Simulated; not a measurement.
# EuAl4: parallel and opposed starts

Does EuAl4 prefer parallel or opposed moments?

Main program and level: unnamed code; PBEsol with U = 6 eV on Eu f; plane-wave spin-polarised DFT, collinear, default PAW files, self-consistent single point.

The experiments to compare with:

For EuAl4, tetragonal BaAl4-type (self-flux grown single crystal, 1.8 K), “Charge density wave behavior and order-disorder in the antiferromagnetic metallic series Eu(Ga1-xAlx)4” (2018, arxiv:1804.02076) gives, by magnetisation isotherms up to 7 T: moment (saturation moment per Eu2+) 7 μB [field-saturated moment, rounded value stated collectively for all compounds except x = 0 …].

### Step 1. Starting point

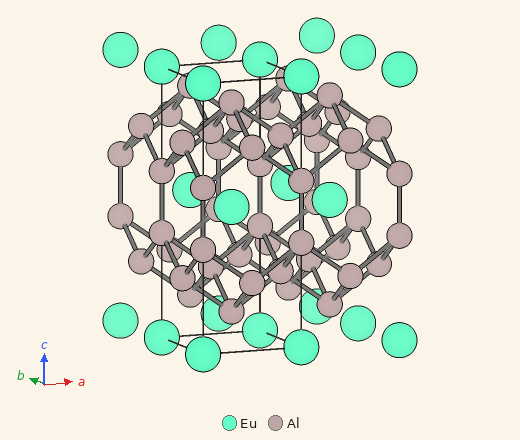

The cell as given, slightly off an axis (europium green, aluminium light grey). 2×2×1 cells are drawn. This picture shows the conventional cell, with its axes. Some periodic images of atoms are drawn too.

### Step 2. Start 1: ferro +

The first start has every moment pointing the same way.

Input file input.yaml:

```yaml
crystal:
  lattice:
    - [-2.16793605, 2.16793605, 5.59596076]
    - [2.16793605, -2.16793605, 5.59596076]
    - [2.16793605, 2.16793605, -5.59596076]
  atoms:
    - { symbol: Eu, position: [0.0, 0.0, 0.0], spin: 7.0 }
    - { symbol: Al, position: [0.75, 0.25, 0.5] }
    - { symbol: Al, position: [0.25, 0.75, 0.5] }
    - { symbol: Al, position: [0.61421814, 0.61421814, 0.0] }
    - { symbol: Al, position: [0.38578186, 0.38578186, 0.0] }
magnetization:
  spin_polarized: true
kpoints:
  mp_grid: { grid: [14, 14, 14] }
hamiltonian:
  xc: pbesol
  hubbard:
    sites: [{ species: Eu, l: f, u_eff: 6.0 }]
    projectors: ortho-atomic
scf:
  occupations: { method: fermi_dirac, width: 0.1 }
  lower_state_search: "off"
checkpoint:
  write: ground.run
  compress: false
  write_wavefunctions: false
  write_every: 100000
```

Launch:

```
dft run input.yaml --threads 4 --pin off --max-ram 8192MiB --backend cpu --events-out ev --progress --plain --runs-dir out
```

Numbers of over 12 decimals in the logs are rounded to 6 here.

The log of the run:

```text
basis.fft_grid_basis auto: the FFT boxes are laid along the combinations [[1, 0, 1], [0, 1, 1], [0, 0, 1]] of the cell's own vectors, 4.336, 4.336 and 6.381 Å long. The dense box has 30×30×45 points. Along the cell's own vectors, as sized, it would have 45×45×45, 2.25 times as many. Of the 16 symmetry operations that the crystal satisfies within crystal.symmetry.tolerance (time reversal apart; of a slab, those that k [...]
Engine: dft, aarch64-unknown-linux-gnu
Pseudopotentials: kind: paw
Pseudopotential: Eu, paw, valence charge 17, recommended cutoff 420 eV (normal), Eu.paw
Pseudopotential: Al, paw, valence charge 3, recommended cutoff 420 eV (normal), Al.paw
Functional definition: PBEsol
  exchange = pbesol_x
  correlation = pbesol_c
Crystal: 5 atoms, lattice volume = 105.203 Å³
Basis set: ecut = 420 eV, 2059 PW (Γ), FFT grids on a1+a3, a2+a3, a3
Bands: 23, of which v1, the nominal top of the filled ones, is band 15 counted from 1 (14 counted from 0)
Symmetry: 16 space group operations
Space group: I4/mmm (ITA 139), of the structure as read, at distance tolerance 4.7e-5 Å
Magnetic group: BNS 139.531 (UNI 1191), of the structure as read, at distance tolerance 4.7e-5 Å
k-points: 244 of 2744
Non-local potential: Eu, projectors of the file, l = 0: 3, l = 1: 2, l = 2: 2, l = 3: 3
Non-local potential: Al, projectors of the file, l = 0: 2, l = 1: 2, l = 2: 1
PAW form: soft (Blöchl's): semilocal exchange-correlation on the pseudo side does not see the compensation charge
PAW frozen core: Eu, regenerated for the run's functional, and the local potential with it (the file was generated under x = pbe(κ = 0.804, μ = 0.219515), c = pbe(β = 0.066725))
PAW frozen core: Al, regenerated for the run's functional, and the local potential with it (the file was generated under x = pbe(κ = 0.804, μ = 0.219515), c = pbe(β = 0.066725))
PAW one-centre angular grid: Eu, 590 points (default); XC on 64 Gauss nodes
PAW one-centre angular grid: Al, 110 points (default); XC on 64 Gauss nodes
Initial density: superposition of atomic densities (chi_scale 0.1, normalization cell)
Starting moments: Σ|m| = 7 μB on 1 of 5 sites
Initial wavefunctions: pseudopotential atomic-orbital guess
Functional: x = pbesol(κ = 0.804, μ = 0.123457), c = pbesol(β = 0.046)
SCF iter   1: F=—  HF=-10761.863957 eV  |F-HF|=—  |Δ(HF+E_count)|=         —  Δρ=1.99e-1 (↑1.99e-1 ↓1.51e-1)  dr2=2.71e0  dr2_m=2.94e1  M=7.349 μB ∫|m|=7.564 μB  β_m=1.00  ethr=3.10e-3  ⟨swp⟩=6.6  Hψ=61354  notcnv=0
preconditioner: auto → Kerker (q_TF=auto, 2.201 Å⁻¹)  [metal: Δε(μ)=0.003 eV  Ē_g=6.900 eV  σ=0.100 eV  W_gap=0.01  n_scr=14 (ndim 8)  ℏωp=16.6 eV  f_vac=0.000  D(μ)=1.74/eV (n_scr^D=10)]
spin=Collinear: Kerker preconditioning applied to the charge; magnetization (m = ρ↑ − ρ↓) channel mixes plain (no charge-response kernel on spin).
SCF iter   2: F=—  HF=-10755.179104 eV  |F-HF|=—  |Δ(HF+E_count)|=    6.68e0  Δρ=3.29e-2 (↑3.29e-2 ↓1.60e-2)  dr2=6.60e-1  dr2_m=4.73e-1  M=7.127 μB ∫|m|=7.373 μB  β_m=1.00  ethr=3.10e-3  ⟨swp⟩=3.1  Hψ=30626  notcnv=0  defer=850
SCF iter   3: F=—  HF=-10757.850626 eV  |F-HF|=—  |Δ(HF+E_count)|=    2.67e0  Δρ=7.84e-3 (↑7.84e-3 ↓5.56e-3)  dr2=1.47e-1  dr2_m=6.46e-3  M=7.065 μB ∫|m|=7.285 μB  β_m=1.00  ethr=2.28e-3  ⟨swp⟩=3.4  Hψ=22004  notcnv=0  defer=843
SCF iter   4: F=—  HF=-10760.375589 eV  |F-HF|=—  |Δ(HF+E_count)|=    2.52e0  Δρ=5.76e-3 (↑5.76e-3 ↓2.10e-3)  dr2=1.62e-2  dr2_m=1.20e-2  M=7.046 μB ∫|m|=7.250 μB  β_m=0.30  ethr=5.06e-4  ⟨swp⟩=2.9  Hψ=23083  notcnv=0  defer=825
SCF iter   5: F=—  HF=-10762.285230 eV  |F-HF|=—  |Δ(HF+E_count)|=    1.91e0  Δρ=4.11e-3 (↑1.10e-3 ↓4.11e-3)  dr2=8.26e-3  dr2_m=6.21e-3  M=7.055 μB ∫|m|=7.253 μB  β_m=1.00  ethr=5.58e-5  ⟨swp⟩=2.7  Hψ=24370  notcnv=0  defer=797
SCF iter   6: F=—  HF=-10763.014497 eV  |F-HF|=—  |Δ(HF+E_count)|=   7.29e-1  Δρ=3.71e-3 (↑3.71e-3 ↓1.36e-3)  dr2=5.97e-3  dr2_m=5.73e-3  M=7.044 μB ∫|m|=7.235 μB  β_m=0.30  ethr=2.85e-5  ⟨swp⟩=2.5  Hψ=21640  notcnv=0  defer=791
SCF iter   7: F=—  HF=-10763.343396 eV  |F-HF|=—  |Δ(HF+E_count)|=   3.29e-1  Δρ=2.21e-3 (↑2.21e-3 ↓1.41e-3)  dr2=1.05e-3  dr2_m=3.10e-3  M=7.047 μB ∫|m|=7.236 μB  β_m=0.30  ethr=2.06e-5  ⟨swp⟩=2.1  Hψ=19620  notcnv=0  defer=775
Mixer restart at iter 7: flushing history
spin-set hold released at iteration 7 (site moments contracting): the magnetisation degrees of freedom join the quasi-Newton model from the next iteration; the mixer history was flushed
SCF iter   8: F=—  HF=-10763.480113 eV  |F-HF|=—  |Δ(HF+E_count)|=   1.37e-1  Δρ=1.45e-3 (↑1.08e-3 ↓1.45e-3)  dr2=1.33e-4  dr2_m=1.53e-3  M=7.050 μB ∫|m|=7.238 μB  β_m=0.65  ethr=3.63e-6  ⟨swp⟩=2.0  Hψ=18152  notcnv=0  defer=768
SCF iter   9: F=—  HF=-10763.618586 eV  |F-HF|=—  |Δ(HF+E_count)|=   1.38e-1  Δρ=3.65e-3 (↑3.65e-3 ↓3.48e-4)  dr2=9.81e-3  dr2_m=3.83e-3  M=7.043 μB ∫|m|=7.228 μB  β_m=0.49  ethr=4.60e-7  ⟨swp⟩=3.0  Hψ=28320  notcnv=0  defer=768
SCF iter  10: F=—  HF=-10763.614344 eV  |F-HF|=—  |Δ(HF+E_count)|=   4.24e-3  Δρ=6.81e-4 (↑6.81e-4 ↓4.66e-4)  dr2=4.24e-5  dr2_m=3.16e-4  M=7.050 μB ∫|m|=7.237 μB  β_m=0.75  ethr=4.60e-7  ⟨swp⟩=2.9  Hψ=23462  notcnv=0  defer=757
SCF iter  11: F=—  HF=-10763.614513 eV  |F-HF|=—  |Δ(HF+E_count)|=   1.69e-4  Δρ=2.46e-4 (↑2.46e-4 ↓1.18e-4)  dr2=1.61e-5  dr2_m=3.16e-5  M=7.051 μB ∫|m|=7.237 μB  β_m=0.87  ethr=1.46e-7  ⟨swp⟩=2.1  Hψ=19185  notcnv=0  defer=751
iter 12 met the thresholds in force, and the SCF goes on: an eigenvalue changes by 1.59 meV, over its tolerance of 0.50 meV (output.eigenvalues, Limitations)
SCF iter  12: F=-10763.614519 eV  HF=-10763.614519 eV  |F-HF|=2.40e-8  |Δ(HF+E_count)|=   5.49e-6  Δρ=4.48e-6 (↑4.39e-6 ↓4.48e-6)  dr2=6.65e-8  dr2_m=8.56e-9  M=7.052 μB ∫|m|=7.238 μB  β_m=0.90  ethr=3.45e-10  ⟨swp⟩=10.9  Hψ=73621  notcnv=0
SCF iter  13: F=-10763.614519 eV  HF=-10763.614519 eV  |F-HF|=2.13e-9  |Δ(HF+E_count)|=   3.31e-8  Δρ=1.70e-6 (↑1.22e-6 ↓1.70e-6)  dr2=6.06e-9  dr2_m=8.80e-10  M=7.052 μB ∫|m|=7.238 μB  ethr=2.29e-10  ⟨swp⟩=1.0  Hψ=30794  notcnv=0
SCF 1 converged in 13 iterations: F = -10763.614519 eV  dr2 = 6.06e-9
  greatest PAW one-centre occupation: 1.000 electrons in one spin orbital (limit 2), on the Eu atom at site 0 (counted from 0), in its partial waves of l = 0
SCF converged after 13 iterations
an eigenvalue changed by more than its tolerance at an iteration that met the thresholds in force, so the SCF went on 1 time: the last check found none over its tolerance
Magnetization: 7.0517 μB (18.0259 up, 10.9741 down)
Absolute magnetization: 7.2391 μB (∫|ρ↑−ρ↓|, with the PAW one-centre terms)
Spin contamination: 0.0733 ħ² per cell (⟨S²⟩ above its minimum at these occupations)
Per-site moments (μB) at R_I (Å): [(6.929377, 1.370220), (-0.016761, 1.092098), (-0.016761, 1.092098), (-0.010191, 1.054614), (-0.010191, 1.054614)]
Free energy (F): -10763.614519 eV
Harris-Foulkes:  -10763.614519 eV  (|F-HF|=2.13e-9)
Internal energy: -10763.563055 eV  (E = F + TS)
E sigma→0 (E₀):  -10763.588787 eV
Entropy (-TS):   -0.051464 eV (-10.293 meV/atom)
Fermi energy:    8.388827 eV
--- Per-component energies (eV) ---
  E_band       = -13.195794
  E_kinetic    = 440.556011
  E_local      = -2485.983329  (includes V_loc(G=0)·N_el)
  E_nonlocal   = 524.166149
  E_hartree    = 1043.684375
  E_xc         = -331.541224
  E_vxc        = -316.427133  (∫ρ·V_xc dr)
  E_hubbard    = 0.236344  (on-site DFT+U / exact-exchange correction)
  E_vhub       = -20.335793  (the Hubbard potential's part of the band-sum identity)
  E_paw        = -8109.735162  (= ΣΔE_a)
  E_vpaw       = -242.538859  (= ΣTr[D̂ρ^β])
  E_aug_tail   = -0.000010  (compensation charges beyond the density's cutoff)
  E_ewald      = -1845.609596
  E_core_change = 0.663387  (= ΣΔE_core)
  E_smearing   = -0.051464  (= −TS)
  E_closure    = -0.000000  (closes the sum)
  Σ components = -10763.614519   (vs F -10763.614519, Δ=0.00e0)
Occupation matrices written to <dir>
```

Wall time 34 s (4 threads of Arm Neoverse V1, shared host); peak memory 1.3 GiB.

Site moment by atom:

```
atom  site moment (μB)
 Eu1              6.93
 Al2             -0.02
 Al3             -0.02
 Al4             -0.01
 Al5             -0.01
```

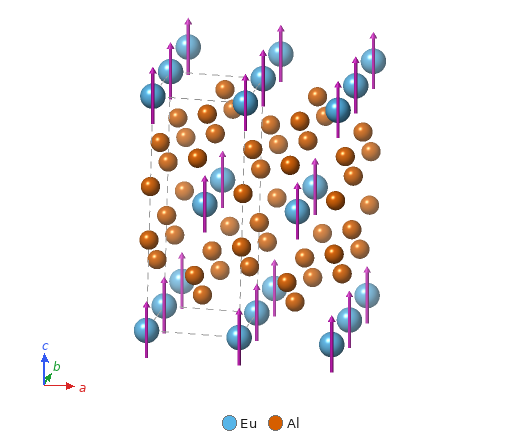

Site moment as arrows, the longest 6.93 μB. Up and down stand for the sign. Arrows give size and sign along the axis of quantisation, drawn up and down the page. 2×2×1 conventional cells are drawn. Some periodic images of atoms are drawn too.

The run ends ferromagnetic, with moments up to 6.93 μB.

### Step 3. Order 2, typed as antiferro q=(0,0,1/2) +−

Wavevectors q are in fractions of the reciprocal vectors of the first cell as typed.

Now an order with opposed moments, at the same cutoff and smearing.

The cell is doubled to 10 atoms to hold this order.

input.yaml, the sections that differ from step 2:

```yaml
crystal:
  lattice:
    - [-2.16793605, 2.16793605, 5.59596076]
    - [2.16793605, -2.16793605, 5.59596076]
    - [4.3358721, 4.3358721, -11.19192152]
  atoms:
    - { symbol: Eu, position: [0.0, 0.0, 0.0], spin: 7.0 }
    - { symbol: Eu, position: [0.0, 0.0, 0.5], spin: -7.0 }
    - { symbol: Al, position: [0.75, 0.25, 0.25] }
    - { symbol: Al, position: [0.75, 0.25, 0.75] }
    - { symbol: Al, position: [0.25, 0.75, 0.25] }
    - { symbol: Al, position: [0.25, 0.75, 0.75] }
    - { symbol: Al, position: [0.61421814, 0.61421814, 0.0] }
    - { symbol: Al, position: [0.61421814, 0.61421814, 0.5] }
    - { symbol: Al, position: [0.38578186, 0.38578186, 0.0] }
    - { symbol: Al, position: [0.38578186, 0.38578186, 0.5] }
kpoints:
  mp_grid: { grid: [14, 14, 7] }
# magnetization, hamiltonian, scf, checkpoint: as in step 2
```

The log of the run:

```text
[...]
Crystal: 10 atoms, lattice volume = 210.406 Å³
Basis set: ecut = 420 eV, 4141 PW (Γ)
Bands: 46, of which v1, the nominal top of the filled ones, is band 29 counted from 1 (28 counted from 0)
Symmetry: 8 space group operations
[...]
k-points: 228 of 1372
[...]
Starting moments: Σ|m| = 14 μB on 2 of 10 sites
Starting magnetic order: antiferromagnet; a translation exchanges its spin sublattices: spin-degenerate at every k-point
[...]
SCF iter   1: F=—  HF=-21523.812389 eV  |F-HF|=—  |Δ(HF+E_count)|=         —  Δρ=1.77e-1 (↑1.77e-1 ↓1.77e-1)  dr2=5.45e0  dr2_m=5.89e1  M=0.000 μB ∫|m|=15.060 μB  β_m=1.00  ethr=3.10e-3  ⟨swp⟩=8.0  Hψ=57552  notcnv=0  defer=132
[...]
SCF iter  13: F=-21527.228159 eV  HF=-21527.228159 eV  |F-HF|=2.90e-9  |Δ(HF+E_count)|=   5.85e-8  Δρ=1.33e-6 (↑1.33e-6 ↓1.33e-6)  dr2=9.15e-9  dr2_m=1.28e-9  M=0.000 μB ∫|m|=14.422 μB  ethr=1.72e-10  ⟨swp⟩=3.4  Hψ=24086  notcnv=0
SCF 1 converged in 13 iterations: F = -21527.228159 eV  dr2 = 9.15e-9
[...]
SCF converged after 13 iterations
Magnetization: 0.0000 μB (29.0000 up, 29.0000 down)
Absolute magnetization: 14.4232 μB (∫|ρ↑−ρ↓|, with the PAW one-centre terms)
[...]
Per-site moments (μB) at R_I (Å): [(6.932205, 1.370220), (-6.932205, 1.370220), (4.011345006715015e-17, 1.092098), (-3.3972699841163197e-16, 1.092098), (-4.0910106825880815e-16, 1.092098), (3.1404351395276114e-18, 1.092098), (0.00074012, 1.054614), (-0.00074012, 1.054614), (0.00074012, 1.054614), (-0.00074012, 1.054614)]
Free energy (F): -21527.228159 eV
[...]
Internal energy: -21527.125669 eV  (E = F + TS)
E sigma→0 (E₀):  -21527.176914 eV
Entropy (-TS):   -0.102489 eV (-10.249 meV/atom)
Fermi energy:    8.386843 eV
[...]
Occupation matrices written to <dir>
```

Elapsed: 58 s, on 4 threads; peak memory 3.5 GiB; 3.8 min of CPU time.

Site moment by atom:

```
atom  site moment (μB)
 Eu1              6.93
 Eu2             -6.93
 Al3              0.00
 Al4              0.00
 Al5              0.00
 Al6              0.00
 Al7              0.00
 Al8              0.00
 Al9              0.00
Al10              0.00
```

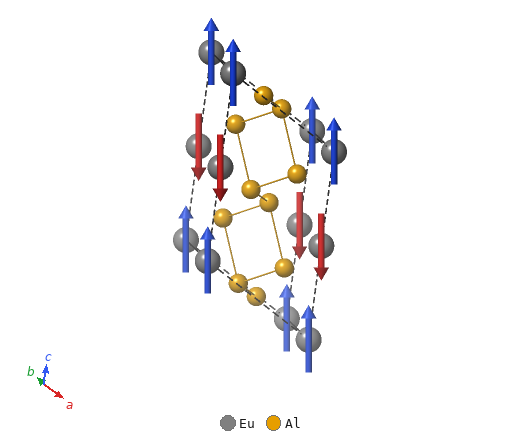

Site moment as arrows, the longest 6.93 μB. Up and down stand for the sign. Arrows give size and sign along the axis of quantisation, drawn up and down the page. The two directions have two colours. Some periodic images of atoms are drawn too.

The run ends antiferromagnetic, with moments up to 6.93 μB, 0.0879 meV an atom above the first run in free energy.

### Step 4. Run 3 (antiferro q=(1/2,1/2,1/2) +−)

A self-consistent run from these starting moments shows which magnetic state they lead to.

The cell is doubled to 10 atoms to hold this order.

This run holds the same structure in another cell (a 6.381 → 12.762 Å, b 6.381 → 11.192 Å, c 12.762 → 4.336 Å, α 140.3 → 90.0°, β 140.3 → 70.1°, γ 57.4 → 28.7°).

input.yaml, the sections that differ from step 3:

```yaml
crystal:
  lattice:
    - [-4.3358721, 4.3358721, 11.19192152]
    - [0.0, 0.0, 11.19192152]
    - [0.0, 4.3358721, 0.0]
  atoms:
    - { symbol: Eu, position: [0.0, 0.0, 0.0], spin: 7.0 }
    - { symbol: Eu, position: [0.5, 0.0, 0.0], spin: -7.0 }
    - { symbol: Al, position: [0.0, 0.25, 0.5] }
    - { symbol: Al, position: [0.5, 0.25, 0.5] }
    - { symbol: Al, position: [0.5, 0.75, 0.5] }
    - { symbol: Al, position: [0.0, 0.75, 0.5] }
    - { symbol: Al, position: [0.0, 0.61421814, 0.0] }
    - { symbol: Al, position: [0.5, 0.61421814, 0.0] }
    - { symbol: Al, position: [0.0, 0.38578186, 0.0] }
    - { symbol: Al, position: [0.5, 0.38578186, 0.0] }
kpoints:
  mp_grid: { grid: [7, 14, 14] }
# magnetization, hamiltonian, scf, checkpoint: as in step 3
```

The log of the run:

```text
[...]
Crystal: 10 atoms, lattice volume = 210.406 Å³
Basis set: ecut = 420 eV, 4133 PW (Γ)
Bands: 46, of which v1, the nominal top of the filled ones, is band 29 counted from 1 (28 counted from 0)
Symmetry: 16 space group operations
[...]
k-points: 144 of 1372
[...]
Starting moments: Σ|m| = 14 μB on 2 of 10 sites
[...]
Free energy (F): -21527.231778 eV
[...]
Internal energy: -21527.129523 eV  (E = F + TS)
E sigma→0 (E₀):  -21527.180651 eV
Entropy (-TS):   -0.102254 eV (-10.225 meV/atom)
Fermi energy:    8.383909 eV
[...]
Occupation matrices written to <dir>
[key lines of the parts left out:]
SCF converged after 16 iterations
Magnetization: 0.0000 μB (29.0000 up, 29.0000 down)
```

Elapsed: 47 s, on 4 threads; peak memory 2.5 GiB; 3 min of CPU time.

(Part 1 of 2 ends here.)

[Logs and program files are shortened in this print: banners, set-up blocks, solver, clock and traceback lines can be left out without a mark of their own.]

[Logs are printed without paths, hosts, clocks, repeated set-up lines and the standing remarks that a program may print on its own settings, such as how far it seeks lower states.]

[Hosts, paths, dates, database ids (printed as entryN), source tags and the programs' standing remarks are cut or masked in the printed files.]

[Where a cell is said to come from a database of computed structures, the database is the Materials Project.]
